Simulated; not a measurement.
**Ca_Ga in GaN (F-43m), charge 0**

Aim: the structure, spin and electronic states of Ca_Ga in GaN (F-43m) with charge 0. The model is a cell of 54 host atoms with 1 Ga taken out and 1 Ca put in.

Program: an electronic-structure code. Level of theory: plane-wave PAW DFT, r2SCAN; relaxation and single points of a defect supercell. Results are calculated unless marked as measured.

**1. The starting structure**

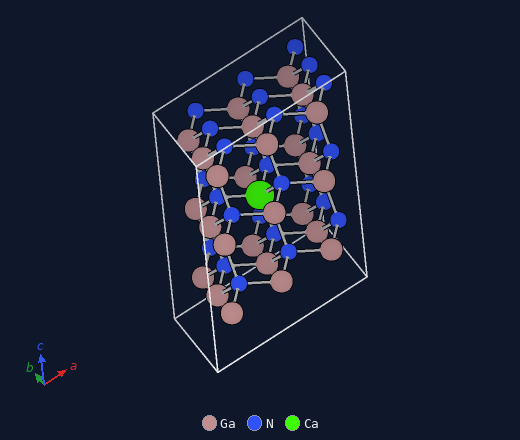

The starting structure, seen slightly off an axis (gallium pink, nitrogen blue, calcium green).

The cell holds 54 atoms: 26 Ga, 27 N and 1 Ca. Its edges and angles: a = 9.542 Å, b = 9.542 Å, c = 9.542 Å, α = 60.0°, β = 60.0°, γ = 60.0°. It derives from GaN (space group F-43m). Nearest the centre at fractional (0.333, 0.667, 0.667): Ca35 at 0.00 Å, N30 at 1.95 Å, N18 at 1.95 Å, N34 at 1.95 Å, N36 at 1.95 Å, Ga33 at 3.18 Å, Ga17 at 3.18 Å, Ga29 at 3.18 Å.

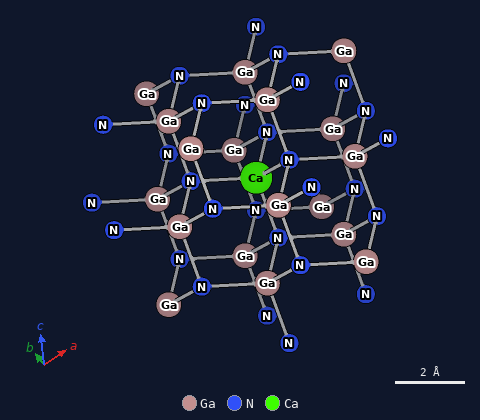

The atoms within 5 Å of the centre.

Coordinates:

```xyz
54
Lattice="0.0000 6.7473 6.7473 6.7473 0.0000 6.7473 6.7473 6.7473 0.0000" Properties=species:S:1:pos:R:3 pbc="T T T"
Ga    0.0000    0.0000    0.0000
N     1.1245    1.1245    1.1245
Ga    2.2491    2.2491    0.0000
N     3.3736    3.3736    1.1245
Ga    4.4982    4.4982    0.0000
N     5.6227    5.6227    1.1245
Ga    2.2491    0.0000    2.2491
N     3.3736    1.1245    3.3736
Ga    4.4982    2.2491    2.2491
N     5.6227    3.3736    3.3736
Ga    6.7473    4.4982    2.2491
N     7.8718    5.6227    3.3736
Ga    4.4982    0.0000    4.4982
N     5.6227    1.1245    5.6227
Ga    6.7473    2.2491    4.4982
N     7.8718    3.3736    5.6227
Ga    8.9964    4.4982    4.4982
N    10.1209    5.6227    5.6227
Ga    0.0000    2.2491    2.2491
N     1.1245    3.3736    3.3736
Ga    2.2491    4.4982    2.2491
N     3.3736    5.6227    3.3736
Ga    4.4982    6.7473    2.2491
N     5.6227    7.8718    3.3736
Ga    2.2491    2.2491    4.4982
N     3.3736    3.3736    5.6227
Ga    4.4982    4.4982    4.4982
N     5.6227    5.6227    5.6227
Ga    6.7473    6.7473    4.4982
N     7.8718    7.8718    5.6227
Ga    4.4982    2.2491    6.7473
N     5.6227    3.3736    7.8718
Ga    6.7473    4.4982    6.7473
N     7.8718    5.6227    7.8718
Ca    8.9964    6.7473    6.7473
N    10.1209    7.8718    7.8718
Ga    0.0000    4.4982    4.4982
N     1.1245    5.6227    5.6227
Ga    2.2491    6.7473    4.4982
N     3.3736    7.8718    5.6227
Ga    4.4982    8.9964    4.4982
N     5.6227   10.1209    5.6227
Ga    2.2491    4.4982    6.7473
N     3.3736    5.6227    7.8718
Ga    4.4982    6.7473    6.7473
N     5.6227    7.8718    7.8718
Ga    6.7473    8.9964    6.7473
N     7.8718   10.1209    7.8718
Ga    4.4982    4.4982    8.9964
N     5.6227    5.6227   10.1209
Ga    6.7473    6.7473    8.9964
N     7.8718    7.8718   10.1209
Ga    8.9964    8.9964    8.9964
N    10.1209   10.1209   10.1209
```

Known beforehand: the electronic dielectric constant, 6.00, and the static one, 10.56, computed on the host (DFPT, PBEsol, on the r2SCAN cell), and a cell off the functional's own equilibrium shifts the ionic part.

The cell's shortest repeat is 9.5 Å.

The total moment is held at 1 μB.

**2. Geometry, r2SCAN**

Random displacements of about 0.05 Å break the site symmetry at the start, so that the relaxation can reach a distorted minimum if there is one. Forces are taken on a 2×2×2 shifted mesh. The electron count is odd, so at least one spin is unpaired; this run locks the moment at 1 μB.

File q0_M1.relax/input.yaml:

```yaml
crystal:
  lattice:
    - [0.0, 6.74729083, 6.74729083]
    - [6.74729083, 0.0, 6.74729083]
    - [6.74729083, 6.74729083, 0.0]
  atoms:
    - { symbol: Ga, position: [0.0, 0.0, 0.0] }
    - { symbol: "N", position: [0.08333333, 0.08333333, 0.08333333] }
    - { symbol: Ga, position: [0.0, 0.0, 0.33333333] }
    - { symbol: "N", position: [0.08333333, 0.08333333, 0.41666667] }
    - { symbol: Ga, position: [0.0, 0.0, 0.66666667] }
    - { symbol: "N", position: [0.08333333, 0.08333333, 0.75] }
    - { symbol: Ga, position: [0.0, 0.33333333, 0.0] }
    - { symbol: "N", position: [0.08333333, 0.41666667, 0.08333333] }
    - { symbol: Ga, position: [0.0, 0.33333333, 0.33333333] }
    - { symbol: "N", position: [0.08333333, 0.41666667, 0.41666667] }
    - { symbol: Ga, position: [0.0, 0.33333333, 0.66666667] }
    - { symbol: "N", position: [0.08333333, 0.41666667, 0.75] }
    - { symbol: Ga, position: [0.0, 0.66666667, 0.0] }
    - { symbol: "N", position: [0.08333333, 0.75, 0.08333333] }
    - { symbol: Ga, position: [0.0, 0.66666667, 0.33333333] }
    - { symbol: "N", position: [0.08333333, 0.75, 0.41666667] }
    - { symbol: Ga, position: [0.0, 0.66666667, 0.66666667] }
    - { symbol: "N", position: [0.08333333, 0.75, 0.75] }
    - { symbol: Ga, position: [0.33333333, 0.0, 0.0] }
    - { symbol: "N", position: [0.41666667, 0.08333333, 0.08333333] }
    - { symbol: Ga, position: [0.33333333, 0.0, 0.33333333] }
    - { symbol: "N", position: [0.41666667, 0.08333333, 0.41666667] }
    - { symbol: Ga, position: [0.33333333, 0.0, 0.66666667] }
    - { symbol: "N", position: [0.41666667, 0.08333333, 0.75] }
    - { symbol: Ga, position: [0.33333333, 0.33333333, 0.0] }
    - { symbol: "N", position: [0.41666667, 0.41666667, 0.08333333] }
    - { symbol: Ga, position: [0.33333333, 0.33333333, 0.33333333] }
    - { symbol: "N", position: [0.41666667, 0.41666667, 0.41666667] }
    - { symbol: Ga, position: [0.33333333, 0.33333333, 0.66666667] }
    - { symbol: "N", position: [0.41666667, 0.41666667, 0.75] }
    - { symbol: Ga, position: [0.33333333, 0.66666667, 0.0] }
    - { symbol: "N", position: [0.41666667, 0.75, 0.08333333] }
    - { symbol: Ga, position: [0.33333333, 0.66666667, 0.33333333] }
    - { symbol: "N", position: [0.41666667, 0.75, 0.41666667] }
    - { symbol: Ca, position: [0.33333333, 0.66666667, 0.66666667] }
    - { symbol: "N", position: [0.41666667, 0.75, 0.75] }
    - { symbol: Ga, position: [0.66666667, 0.0, 0.0] }
    - { symbol: "N", position: [0.75, 0.08333333, 0.08333333] }
    - { symbol: Ga, position: [0.66666667, 0.0, 0.33333333] }
    - { symbol: "N", position: [0.75, 0.08333333, 0.41666667] }
    - { symbol: Ga, position: [0.66666667, 0.0, 0.66666667] }
    - { symbol: "N", position: [0.75, 0.08333333, 0.75] }
    - { symbol: Ga, position: [0.66666667, 0.33333333, 0.0] }
    - { symbol: "N", position: [0.75, 0.41666667, 0.08333333] }
    - { symbol: Ga, position: [0.66666667, 0.33333333, 0.33333333] }
    - { symbol: "N", position: [0.75, 0.41666667, 0.41666667] }
    - { symbol: Ga, position: [0.66666667, 0.33333333, 0.66666667] }
    - { symbol: "N", position: [0.75, 0.41666667, 0.75] }
    - { symbol: Ga, position: [0.66666667, 0.66666667, 0.0] }
    - { symbol: "N", position: [0.75, 0.75, 0.08333333] }
    - { symbol: Ga, position: [0.66666667, 0.66666667, 0.33333333] }
    - { symbol: "N", position: [0.75, 0.75, 0.41666667] }
    - { symbol: Ga, position: [0.66666667, 0.66666667, 0.66666667] }
    - { symbol: "N", position: [0.75, 0.75, 0.75] }
  host:
    repeats: [3, 3, 3]
    atoms:
      - { symbol: Ga, position: [0.0, 0.0, 0.0] }
      - { symbol: "N", position: [0.25, 0.25, 0.25] }
basis:
  ecutwfc: 500
  xc_grid: 2
hamiltonian:
  xc: r2scan
  pseudopotentials: { kind: paw, paw: { folder: soft_1 } }
kpoints:
  mp_grid: { grid: [2, 2, 2], shift: [0.5, 0.5, 0.5] }
magnetization:
  spin_polarized: true
  initial_magnetization: 1
  spin_locking: { lock_magnetization: hard }
scf:
  occupations: { method: fixed }
  max_iter: 80
output:
  forces: true
  charged_corrections:
    epsilon: 6.0
    static_epsilon: 10.56
    defect_position: [0.333333, 0.666667, 0.666667]
relax:
  f_tol: 0.02
  max_steps: 80
  random_displacement: { amplitude: 0.05, seed: 9547 }
checkpoint:
  write: "../q0_M1.relax.run"
  compress: false
  write_wavefunctions: true
  write_every: 100000
```

Launch:

```sh
dft run input.yaml --threads 4 --pin off --max-ram 15073MiB --backend cpu --events-out ev --progress --plain --runs-dir out
```

Numbers of over 12 decimals in the logs are rounded to 6 here.

The log of the run:

```text
[... repeated set-up lines and file paths are left out, and long positions are rounded to six places ...]
Warning: This run holds its total moment fixed (magnetization.spin_locking.lock_magnetization: hard) and mixes its density by anderson or broyden (scf.mixing.algorithm, typed or taken by auto). [...]
Engine: dft, aarch64-unknown-linux-gnu
Pseudopotentials: kind: paw
Pseudopotential: Ga, paw, valence charge 13, recommended cutoff 500 eV (meta_gga), soft_1/Ga.paw
Pseudopotential: N, paw, valence charge 5, recommended cutoff 500 eV (meta_gga), soft_1/N.paw
Pseudopotential: Ca, paw, valence charge 10, recommended cutoff 500 eV (meta_gga), soft_1/Ca.paw
Functional definition: r2SCAN
  parameter k0 = 0.174
  parameter k1 = 0.065
  parameter a1 = 4.9479
  exchange = r2scan_x(k0 = k0, k1 = k1, a1 = a1)
  correlation = r2scan_c
Crystal: 54 atoms, lattice volume = 614.353 Å³
Basis set: ecut = 500 eV, 15593 PW (Γ), exchange–correlation on 144×144×144 points (8 copies of the dense FFT grid, shifted against one another)
Bands: 296, of which v1, the nominal top of the filled ones, is band 242 counted from 1 (241 counted from 0)
Symmetry: 1 space group operations
k-points: 4 of 8 (time reversal used)
Non-local potential: Ga, projectors of the file, l = 0: 2, l = 1: 2, l = 2: 3, l = 3: 1
Non-local potential: N, projectors of the file, l = 0: 2, l = 1: 2, l = 2: 1
Non-local potential: Ca, projectors of the file, l = 0: 3, l = 1: 2, l = 2: 2
PAW form: soft (Blöchl's): semilocal exchange-correlation on the pseudo side does not see the compensation charge
PAW frozen core: Ga, regenerated for the run's functional (the file was generated under x = pbe(κ = 0.804, μ = 0.219515), c = pbe(β = 0.066725))
PAW frozen core: N, regenerated for the run's functional (the file was generated under x = pbe(κ = 0.804, μ = 0.219515), c = pbe(β = 0.066725))
PAW frozen core: Ca, regenerated for the run's functional (the file was generated under x = pbe(κ = 0.804, μ = 0.219515), c = pbe(β = 0.066725))
PAW one-centre angular grid: Ga, 590 points (default); XC on 160 Gauss nodes
PAW one-centre angular grid: N, 302 points (default); XC on 160 Gauss nodes
PAW one-centre angular grid: Ca, 302 points (default); XC on 160 Gauss nodes
Initial density: superposition of atomic densities (chi_scale 0.1, normalization cell, long waves kept (reshape's long-wave potential 0.13 eV rms))
Starting moments: Σ|m| = 1 μB on 54 of 54 sites
Initial wavefunctions: pseudopotential atomic-orbital guess
Functional: x = r2scan, c = r2scan; τ floored in thin density (d = 2e-4 eV/Å³)
SCF iter   1: F=—  HF=-110806.221703 eV  |F-HF|=—  |Δ(HF+E_count)|=         —  Δρ=5.89e-2 (↑5.82e-2 ↓5.89e-2)  dr2=8.66e1  dr2_τ=2.03e0  dr2_m=4.56e-2  M=1.000 μB ∫|m|=1.035 μB  β_m=1.20  ethr=3.10e-3  ⟨swp⟩=5.4  Hψ=6971  notcnv=0  defer=408
preconditioner: auto → Resta (q_TF=auto, 2.621 Å⁻¹)  ε∞=4.5  [insulator: Δε(μ)=0.057 eV  Ē_g=17.641 eV  n_scr=168 (ndim 8)  ℏωp=32.9 eV  f_vac=0.000  ε∞_Penn≈4.5]
spin=Collinear: Resta preconditioning applied to the charge; magnetization (m = ρ↑ − ρ↓) channel mixes plain (no charge-response kernel on spin).
SCF iter   2: F=—  HF=-110791.638906 eV  |F-HF|=—  |Δ(HF+E_count)|=    1.46e1  Δρ=3.78e-2 (↑3.78e-2 ↓3.72e-2)  dr2=3.37e1  dr2_τ=1.01e-1  dr2_m=2.04e-3  M=1.000 μB ∫|m|=1.201 μB  β_m=1.20  ethr=3.10e-3  ⟨swp⟩=2.5  Hψ=4561  notcnv=0  defer=416  κ⁻¹=1.0e0(r=1)
SCF iter   3: F=—  HF=-110787.370052 eV  |F-HF|=—  |Δ(HF+E_count)|=    4.27e0  Δρ=1.87e-2 (↑1.62e-2 ↓1.87e-2)  dr2=4.37e0  dr2_τ=4.45e-2  dr2_m=1.04e-1  M=1.000 μB ∫|m|=1.355 μB  β_m=1.20  ethr=3.10e-3  ⟨swp⟩=3.0  Hψ=4449  notcnv=0  defer=415  κ⁻¹=8.3e-2(r=2)
SCF iter   4: F=—  HF=-110787.343876 eV  |F-HF|=—  |Δ(HF+E_count)|=   2.62e-2  Δρ=1.24e-2 (↑1.13e-2 ↓1.24e-2)  dr2=2.21e0  dr2_τ=1.82e-2  dr2_m=2.19e-2  M=1.000 μB ∫|m|=1.263 μB  β_m=1.20  ethr=9.06e-4  ⟨swp⟩=2.0  Hψ=2896  notcnv=0  defer=419  κ⁻¹=1.4e-2(r=3)
SCF iter   5: F=—  HF=-110787.226701 eV  |F-HF|=—  |Δ(HF+E_count)|=   1.17e-1  Δρ=5.08e-3 (↑5.08e-3 ↓4.67e-3)  dr2=4.08e-1  dr2_τ=8.17e-3  dr2_m=1.32e-2  M=1.000 μB ∫|m|=1.261 μB  β_m=1.20  ethr=4.57e-4  ⟨swp⟩=2.6  Hψ=4152  notcnv=0  defer=418  κ⁻¹=4.4e-3(r=4)
SCF iter   6: F=—  HF=-110787.330438 eV  |F-HF|=—  |Δ(HF+E_count)|=   1.04e-1  Δρ=7.91e-3 (↑2.54e-3 ↓7.91e-3)  dr2=6.24e-1  dr2_τ=1.21e-2  dr2_m=8.34e-2  M=1.000 μB ∫|m|=1.228 μB  β_m=1.20  ethr=8.44e-5  ⟨swp⟩=2.5  Hψ=3915  notcnv=0  defer=420  κ⁻¹=1.9e-3(r=5)
SCF iter   7: F=—  HF=-110787.348782 eV  |F-HF|=—  |Δ(HF+E_count)|=   1.83e-2  Δρ=9.67e-3 (↑2.39e-3 ↓9.67e-3)  dr2=9.64e-1  dr2_τ=1.66e-2  dr2_m=1.22e-1  M=1.000 μB ∫|m|=1.237 μB  β_m=1.20  ethr=8.44e-5  ⟨swp⟩=1.8  Hψ=2178  notcnv=0  defer=420  κ⁻¹=7.3e-4(r=6)
SCF iter   8: F=—  HF=-110787.348140 eV  |F-HF|=—  |Δ(HF+E_count)|=   6.42e-4  Δρ=9.77e-3 (↑2.37e-3 ↓9.77e-3)  dr2=9.77e-1  dr2_τ=1.73e-2  dr2_m=1.26e-1  M=1.000 μB ∫|m|=1.239 μB  β_m=1.20  ethr=8.44e-5  ⟨swp⟩=1.0  Hψ=1971  notcnv=0  defer=399  κ⁻¹=7.9e-6(r=7)
SCF iter   9: F=—  HF=-110787.346856 eV  |F-HF|=—  |Δ(HF+E_count)|=   1.28e-3  Δρ=9.17e-3 (↑2.37e-3 ↓9.17e-3)  dr2=8.69e-1  dr2_τ=1.50e-2  dr2_m=1.10e-1  M=1.000 μB ∫|m|=1.233 μB  β_m=1.20  ethr=8.44e-5  ⟨swp⟩=1.0  Hψ=1971  notcnv=0  defer=399  κ⁻¹=7.7e-6(r=8)
[...]
relax step   6: F+E_penalty+E_count = -110791.12177781 eV  Δ(F+E_penalty+E_count) = -9.119e-3 eV  max|allowed force component| = 1.338e-1 eV/Å  Δτ_max = 0.0299 Å  (16 SCF iters, accepted)
relax step   7: F+E_penalty+E_count = -110791.11947119 eV  Δ(F+E_penalty+E_count) = +2.307e-3 eV  max|allowed force component| = 1.763e-1 eV/Å  Δτ_max = 0.1000 Å  (11 SCF iters, dr2 threshold 6.93e-6 eV, rejected (line search))
relax step   8: F+E_penalty+E_count = -110791.13102581 eV  Δ(F+E_penalty+E_count) = -9.248e-3 eV  max|allowed force component| = 7.113e-2 eV/Å  Δτ_max = 0.0500 Å  (13 SCF iters, accepted)
relax step   9: F+E_penalty+E_count = -110791.12646095 eV  Δ(F+E_penalty+E_count) = +4.565e-3 eV  max|allowed force component| = 1.182e-1 eV/Å  Δτ_max = 0.0293 Å  (11 SCF iters, dr2 threshold 1.43e-6 eV, rejected (line search))
[...]
relax step  10: F+E_penalty+E_count = -110791.13338153 eV  Δ(F+E_penalty+E_count) = -2.356e-3 eV  max|allowed force component| = 1.103e-2 eV/Å  Δτ_max = 0.0143 Å  (12 SCF iters, accepted)
NSCF: frozen V_eff on 4 k-points
the band table was solved once a step of the walk had ended and its energy, with any forces and stress, was formed, with the checks that follow a solve (9142 applications of the Hamiltonian). They found nothing against the state; [...]
iter 1 solved again at ethr=5.75e-12 eV; its pass at ethr=3.10e-3 eV (dr2=2.78e-8 eV) is discarded
SCF iter   1: F=—  HF=-110791.133381 eV  |F-HF|=—  |Δ(HF+E_count)|=         —  Δρ=1.27e-6 (↑1.27e-6 ↓1.25e-6)  dr2=2.78e-8  dr2_τ=2.63e-10  dr2_m=2.56e-10  M=1.000 μB ∫|m|=1.194 μB  β_m=1.20  ethr=5.75e-12  ⟨swp⟩=1.1  Hψ=6593  notcnv=0
SCF iter   2: F=-110791.133382 eV  HF=-110791.133382 eV  |F-HF|=1.99e-8  |Δ(HF+E_count)|=   2.05e-8  Δρ=9.79e-7 (↑9.64e-7 ↓9.79e-7)  dr2=1.72e-8  dr2_τ=1.25e-10  dr2_m=1.41e-11  M=1.000 μB ∫|m|=1.194 μB  ethr=5.75e-12  ⟨swp⟩=2.0  Hψ=4332  notcnv=0
SCF 11 converged in 2 iterations: F = -110791.133382 eV  dr2 = 1.72e-8
NSCF: frozen V_eff on 4 k-points
the band table was solved once a step of the walk had ended and its energy, with any forces and stress, was formed, with the checks that follow a solve (7101 applications of the Hamiltonian). They found nothing against the state; [...]
SCF converged after 2 iterations
Stability not checked: this state was not tested for a lower state beside it, because the mixer in use, unlike msr1, does not test its closes by its own steps (another_mixer; see scf.mixing.algorithm and scf.lower_state_search)
Magnetization: 1.0000 μB (242.0000 up, 241.0000 down)
Absolute magnetization: 1.1960 μB (∫|ρ↑−ρ↓|, with the PAW one-centre terms)
Spin contamination: 0.0059 ħ² per cell (⟨S²⟩ above its minimum at these occupations)
Per-site moments (μB) at R_I (Å): [(4.1609683536833506e-5, 0.802946), (0.00430265, 0.803725), (4.69097288561613e-5, 0.802952), [... 51 left out ...]
Free energy (F): -110791.133382 eV
Harris-Foulkes:  -110791.133382 eV  (|F-HF|=1.99e-8)
Internal energy: -110791.133382 eV  (E = F + TS)
E sigma→0 (E₀):  -110791.133382 eV
Fermi energy:    9.634942 (↑ 9.518159, ↓ 9.634942) eV
--- Per-component energies (eV) ---
  E_band       = -451.749531
  E_kinetic    = 6654.588453
  E_local      = -37773.751036  (includes V_loc(G=0)·N_el)
  E_nonlocal   = -1251.882868
  E_hartree    = 23731.423644
  E_xc         = -3204.308394
  E_vxc        = -3912.606460  (∫ρ·V_xc dr)
  E_paw        = -56678.116109  (= ΣΔE_a)
  E_vpaw       = -11845.606539  (= ΣTr[D̂ρ^β])
  E_aug_tail   = 0.000467  (compensation charges beyond the density's cutoff)
  E_vtau       = 214.661296  (kinetic-family band-sum trace: ∫τ·v_τ [+ j·A + Jᵃ·Aᵃ] dr)
  E_ewald      = -42251.088923
  E_core_change = -17.998614  (= ΣΔE_core)
  E_smearing   = -0.000000  (= −TS)
  E_closure    = 0.000000  (closes the sum)
  Σ components = -110791.133382   (vs F -110791.133382, Δ=0.00e0)
--- Forces (eV/Å), atoms counted from 1 ---
  atom   1  Ga    -0.00688334     0.00116018     0.00040348
  atom   2  N      0.00429480    -0.00194901     0.00171805
  [... 14 atoms left out ...]
  atom  17  Ga    -0.00124474    -0.00561107    -0.00973146
  atom  18  N     -0.00702477     0.00053368    -0.00003325
  [... 6 atoms left out ...]
  atom  25  Ga    -0.00140073    -0.00034644    -0.00204684
  [... 3 atoms left out ...]
  atom  29  Ga     0.00078177     0.00332797    -0.00720295
  atom  30  N      0.00130692    -0.00016915    -0.00098037
  [... 2 atoms left out ...]
  atom  33  Ga     0.00185787    -0.00381715     0.00187533
  atom  34  N     -0.00041825    -0.00044897     0.00012934
  atom  35  Ca    -0.00302533     0.00457328     0.00344537
  atom  36  N      0.00039876     0.00173899    -0.00000864
  [... 10 atoms left out ...]
  atom  47  Ga     0.00078680    -0.00088794    -0.00456154
  [... 7 atoms left out ...]
  max |Σ_I F_I| component: 4.09e-3 eV/Å
--- Band table (eV; the first three rows and the last of 8) ---
  k-point 0 ↑: bands = ["-29.7506", "-10.3992", "-10.2593", "-10.2513", [... 288 left out ...] "18.8119", "18.8244", "18.8670", "19.2209"]
  k-point 1 ↑: bands = ["-29.7506", "-10.3995", "-10.2593", "-10.2518", [... 288 left out ...] "18.5699", "18.6114", "18.6998", "19.2655"]
  [... further k-points left out ...]
--- Relaxed structure (10 steps of the walk, 7 accepted, 0 SCFs on fresh bases) ---
  F+E_penalty+E_count = -110791.13338153 eV   max|allowed force component| = 1.103e-2 eV/Å
  atoms:
    - { symbol: Ga, position: [0.000228, -8.716935114450362e-5, -0.000380] }
    - { symbol: N, position: [0.083608, 0.083254, 0.082982] }
    [... 14 atoms left out ...]
    - { symbol: Ga, position: [-0.006239, 0.665297, 0.664976] }
    - { symbol: N, position: [0.035134, 0.766032, 0.765718] }
    [... 6 atoms left out ...]
    - { symbol: Ga, position: [0.335654, 0.330095, 0.000408] }
    [... 3 atoms left out ...]
    - { symbol: Ga, position: [0.335625, 0.330444, 0.666601] }
    - { symbol: N, position: [0.425704, 0.391434, 0.757905] }
    [... 2 atoms left out ...]
    - { symbol: Ga, position: [0.335629, 0.666918, 0.330109] }
    - { symbol: N, position: [0.425726, 0.758217, 0.391099] }
    - { symbol: Ca, position: [0.318851, 0.672305, 0.671954] }
    - { symbol: N, position: [0.426763, 0.758903, 0.758569] }
    [... 10 atoms left out ...]
    - { symbol: Ga, position: [0.666760, 0.333182, 0.666426] }
    [... 7 atoms left out ...]
```

Elapsed: 36 min, on 4 threads of Arm Neoverse V1, shared host; peak memory 6.1 GiB; 2.3 h of CPU time.

(Part 1 of 2 ends here.)

[Logs are printed without paths, hosts, clocks, repeated set-up lines and the standing remarks that a program may print on its own settings, such as how far it seeks lower states.]

[Hosts, paths, dates, database ids (printed as entryN), source tags and the programs' standing remarks are cut or masked in the printed files.]

[A defect's name tells the site on which it was built; relaxed atoms can leave that site.]

[For some hosts the program warned that the k-mesh of the response run may be too coarse for force constants and the static dielectric constant; such warnings are not shown here.]
